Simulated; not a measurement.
# CH₄Si (singlet): correlated methods under varied settings at a displaced geometry (v2)

What do other methods and options give for CH₄Si (singlet) at this geometry, and how long do they take?

Computed with an electronic-structure code, Gaussian basis. Level: the settings change from run to run.

19 further runs of the same task are left out: 6 that didn't finish, 13 set aside as unsound or not needed.

## 1. What is computed

The geometry is a PBE0/def2-TZVP stationary point (not a proven minimum) with its atoms shifted at random (size 0.100 Å).

6 atoms, charge 0, spin multiplicity 1.

Atoms are counted from 1 here; the program's logs count them from 0.

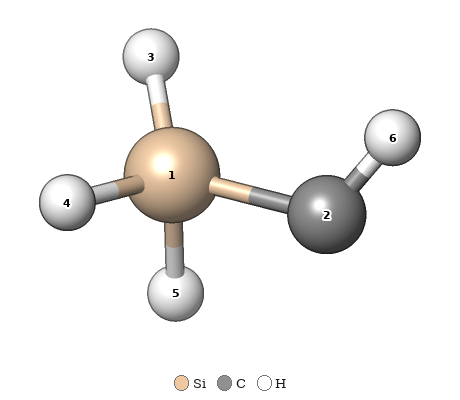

The geometry (silicon light orange, carbon grey, hydrogen white); atoms are numbered from 1 in the order of the file.

## 2. MP2 on RHF/cc-pVDZ

File in.yaml:

```yaml
crystal:
  periodic: [false, false, false]
  atoms:
    - {symbol: Si, position_ang: [0.048902, 0.034767, 0.526521]}
    - {symbol: C, position_ang: [-0.115972, -0.118844, -1.322572]}
    - {symbol: H, position_ang: [-0.039352, 1.328494, 1.230763]}
    - {symbol: H, position_ang: [1.259099, -0.810281, 0.948788]}
    - {symbol: H, position_ang: [-1.274645, -0.829414, 0.845905]}
    - {symbol: H, position_ang: [0.074228, 0.758608, -1.936684]}
basis:
  gaussian: {orbitals: cc-pVDZ}
magnetization: {spin_polarized: false}
correlation: {method: mp2, electrons: outside_noble_gas}
```

Launch:

```
$ dft run in.yaml --threads 1 --pin off --events-out ev --progress --plain --max-ram 2393MiB
```

Output:

```text
Functional definition: HF
  name "HF"
  cite "Fock, Z. Phys. 61, 126 (1930) doi:10.1007/BF01340294"
  parent pbe
  exchange = exact_x
  correlation = 0
488 factors; integrals over basis functions are off by at most 9.3e-4 eV
mean field evaluation 1: about -8950.4041 eV, gradient 1.4e1 eV
mean field evaluation 2: about -8950.4057 eV, gradient 1.4e1 eV
mean field evaluation 4: about -8951.5387 eV, gradient 1.6e0 eV
mean field evaluation 8: about -8951.5571 eV, gradient 3.5e-4 eV
mean field -8951.55714002 eV, -328.9636573123 hartree, gradient 1.6e-6 eV, S^2 0.000000; 0 other end points of the search recorded, 0 dependent functions left out; unrestricted orbitals would lower it
mean field evaluation 16: about -8952.2536 eV, gradient 8.1e-2 eV
6 core orbitals not correlated: weight in the atoms' cores, before any rotation towards them, 1.000 or more for the frozen orbitals, at most 0.000 for the correlated occupied ones
reference -8951.55714002 eV, -328.9636573123 hartree; 6, 6 occupied and 40, 40 virtual orbitals, 488 factors
second order -5.66995446 eV of doubles, -0.00000000 eV of singles
Total energy: -8957.22709448 eV, -329.1720242954 hartree
```

Run time: 2.4 s. Hardware: 1 thread of Intel Xeon at 2.50GHz, shared host.

## 3. BCCD(T) on RHF/cc-pVDZ

in.yaml: that of step 2 with these lines changed.

```diff
@@ -12,2 +12,3 @@
 magnetization: {spin_polarized: false}
-correlation: {method: mp2, electrons: outside_noble_gas}
+correlation: {method: bccd_t, electrons: outside_noble_gas, diis_vectors: 2}
+scf: {lower_state_search: full}
```

Same command.

Output, cut to the lines that bear on the results:

```text
Functional definition: HF
  name "HF"
  cite "Fock, Z. Phys. 61, 126 (1930) doi:10.1007/BF01340294"
  parent pbe
[...]
488 factors; integrals over basis functions are off by at most 9.3e-4 eV
[...]
mean field -8951.55714002 eV, -328.9636573123 hartree, gradient 1.6e-6 eV, S^2 0.000000; 1 other end points of the search recorded, 0 dependent functions left out; unrestricted orbitals would lower it
determinant -8951.55714002 eV, -328.9636573123 hartree, with singles and doubles -8958.54229177 eV, -329.2203569046 hartree
determinant -8948.80591721 eV, -328.8625517389 hartree, with singles and doubles -8955.67604719 eV, -329.1150243589 hartree
6 core orbitals not correlated: weight in the atoms' cores, before any rotation towards them, 1.000 or more for the frozen orbitals, at most 0.000 for the correlated occupied ones
reference -8951.55714002 eV, -328.9636573123 hartree; 6, 6 occupied and 40, 40 virtual orbitals, 488 factors
second order -5.66995446 eV of doubles, -0.00000000 eV of singles
cycle   1  -6.97795439 eV  change    7.2e-3 eV  update   4.8e-3
[...]
cycle  14  -6.97994360 eV  change    9.8e-6 eV  update   5.5e-6
perturbative correction -0.20237426 eV, -0.0074371169 hartree
Total energy: -8958.73945787 eV, -329.2276026252 hartree
```

Wall time 9.5 s (1 thread of Intel Xeon at 2.50GHz, shared host).

From the report: correlation -7.1823 eV; largest double amplitude 0.12.

## 4. HF/STO-3G

in.yaml: that of step 3 with these lines changed.

```diff
@@ -10,5 +10,5 @@
 basis:
-  gaussian: {orbitals: cc-pVDZ}
-magnetization: {spin_polarized: false}
-correlation: {method: bccd_t, electrons: outside_noble_gas, diis_vectors: 2}
-scf: {lower_state_search: full}
+  gaussian: {orbitals: STO-3G}
+magnetization: {spin_polarized: true, initial_magnetization: 0}
+hamiltonian: {xc: hf}
+output: {forces: true, orbitals: {seedname: orbitals}}
```

Same command.

Output, cut to the lines that bear on the results:

```text
Functional definition: HF
  name "HF"
  cite "Fock, Z. Phys. 61, 126 (1930) doi:10.1007/BF01340294"
  parent pbe
[...]
210 factors; integrals over basis functions are off by at most 3.6e-5 eV
[...]
mean field -8848.01266093 eV, -325.1584678907 hartree, gradient 2.6e-5 eV, S^2 0.849554; 4 other end points of the search recorded, 0 dependent functions left out
[...]
reference -8848.01266093 eV, -325.1584678907 hartree; 12, 12 occupied and 6, 6 virtual orbitals, 210 factors
Total energy: -8848.01266093 eV, -325.1584678907 hartree
Atom 0 at     0.048902     0.034767     0.526521 Å, force    -2.161330    -3.892212     1.740381 eV/Å
Atom 1 at    -0.115972    -0.118844    -1.322572 Å, force     0.599444     0.627976     0.273922 eV/Å
Atom 2 at    -0.039352     1.328494     1.230763 Å, force     0.310292    -1.080681    -0.961181 eV/Å
Atom 3 at     1.259099    -0.810281     0.948788 Å, force    -2.029944     1.778081    -0.547111 eV/Å
Atom 4 at    -1.274645    -0.829414     0.845905 Å, force     3.301081     2.261745     0.006955 eV/Å
Atom 5 at     0.074228     0.758608    -1.936684 Å, force    -0.019543     0.305091    -0.512965 eV/Å
Dipole moment:     0.117652     0.237925     0.063524 e Å
```

Run time: 2 s. Hardware: 1 thread of Intel Xeon at 2.50GHz, shared host.

From the report: ⟨S²⟩ of the determinant 0.850 (pure singlet: 0.00). The determinant is far from a pure spin state, so its energy mixes those of several spin states (harmless only where they are near-degenerate, as at dissociation).

## 5. MP2 on RHF/6-31G*

in.yaml: that of step 4 with these lines changed.

```diff
@@ -10,5 +10,5 @@
 basis:
-  gaussian: {orbitals: STO-3G}
-magnetization: {spin_polarized: true, initial_magnetization: 0}
-hamiltonian: {xc: hf}
-output: {forces: true, orbitals: {seedname: orbitals}}
+  gaussian: {orbitals: "6-31G*"}
+magnetization: {spin_polarized: false}
+correlation: {method: mp2, electrons: all}
+accuracy: high
```

The command is unchanged.

Output:

```text
Functional definition: HF
  name "HF"
  cite "Fock, Z. Phys. 61, 126 (1930) doi:10.1007/BF01340294"
  parent pbe
  exchange = exact_x
  correlation = 0
912 factors; integrals over basis functions are off by at most 3.9e-9 eV
mean field evaluation 1: about -8949.8803 eV, gradient 1.3e1 eV
mean field evaluation 2: about -8949.8877 eV, gradient 1.3e1 eV
mean field evaluation 4: about -8950.8848 eV, gradient 1.4e0 eV
mean field evaluation 8: about -8950.8977 eV, gradient 2.0e-4 eV
mean field -8950.89770156 eV, -328.9394233960 hartree, gradient 3.1e-8 eV, S^2 0.000000; 0 other end points of the search recorded, 0 dependent functions left out; unrestricted orbitals would lower it
mean field evaluation 16: about -8951.5995 eV, gradient 1.6e0 eV
reference -8950.89770156 eV, -328.9394233960 hartree; 12, 12 occupied and 30, 30 virtual orbitals, 912 factors
second order -5.19331136 eV of doubles, -0.00000000 eV of singles
Total energy: -8956.09101292 eV, -329.1302740684 hartree
```

Run time: 3.1 s. Hardware: 1 thread of Intel Xeon at 2.50GHz, shared host.

## 6. CCSD(T) on RHF/cc-pVDZ

in.yaml: that of step 5 with these lines changed.

```diff
@@ -10,5 +10,6 @@
 basis:
-  gaussian: {orbitals: "6-31G*"}
+  gaussian: {orbitals: cc-pVDZ}
 magnetization: {spin_polarized: false}
-correlation: {method: mp2, electrons: all}
+correlation: {method: ccsd_t, electrons: all, diis_vectors: 1}
 accuracy: high
+scf: {omitted_lower_state_checks: [cluster_reference]}
```

The command is unchanged.

Output, cut to the lines that bear on the results:

```text
Functional definition: HF
  name "HF"
  cite "Fock, Z. Phys. 61, 126 (1930) doi:10.1007/BF01340294"
  parent pbe
[...]
1196 factors; integrals over basis functions are off by at most 3.5e-9 eV
[...]
mean field -8951.55719175 eV, -328.9636592133 hartree, gradient 1.7e-8 eV, S^2 0.000000; 0 other end points of the search recorded, 0 dependent functions left out; unrestricted orbitals would lower it
reference -8951.55719175 eV, -328.9636592133 hartree; 12, 12 occupied and 40, 40 virtual orbitals, 1196 factors
second order -5.92657228 eV of doubles, -0.00000000 eV of singles
cycle   1  -6.81778435 eV  change   -8.9e-1 eV  update   7.7e-2
[...]
cycle  79  -7.22929055 eV  change   9.0e-10 eV  update   1.2e-9
perturbative correction -0.19936242 eV, -0.0073264338 hartree
Total energy: -8958.98584471 eV, -329.2366571745 hartree
Checks for a lower state left out: cluster_reference
```

Run time: 30 s. Hardware: 1 thread of Intel Xeon at 2.50GHz, shared host.

From the report: correlation -7.4287 eV; T1 0.012; largest double amplitude 0.12.

## 7. The runs in one table

```csv
level,correlated,functions,energy (eV),time
MP2 on RHF/cc-pVDZ,outside noble gas,52,-8957.2271,2.4 s
BCCD(T) on RHF/cc-pVDZ,outside noble gas,52,-8958.7395,9.5 s
HF/STO-3G,,18,-8848.0127,2 s
MP2 on RHF/6-31G*,all,42,-8956.0910,3.1 s
CCSD(T) on RHF/cc-pVDZ,all,52,-8958.9858,30 s
```

## 8. Outcome

| quantity | value |
| --- | --- |
| runs | 5 |
| quickest | HF/STO-3G, 2 s |
| slowest | CCSD(T) on RHF/cc-pVDZ, 30 s |

Total energies in different bases, with other cores or another treatment of relativity can't be set against each other. CCSD(T) on RHF/cc-pVDZ took 15 times as long as HF/STO-3G; the jobs differ in more than the method.
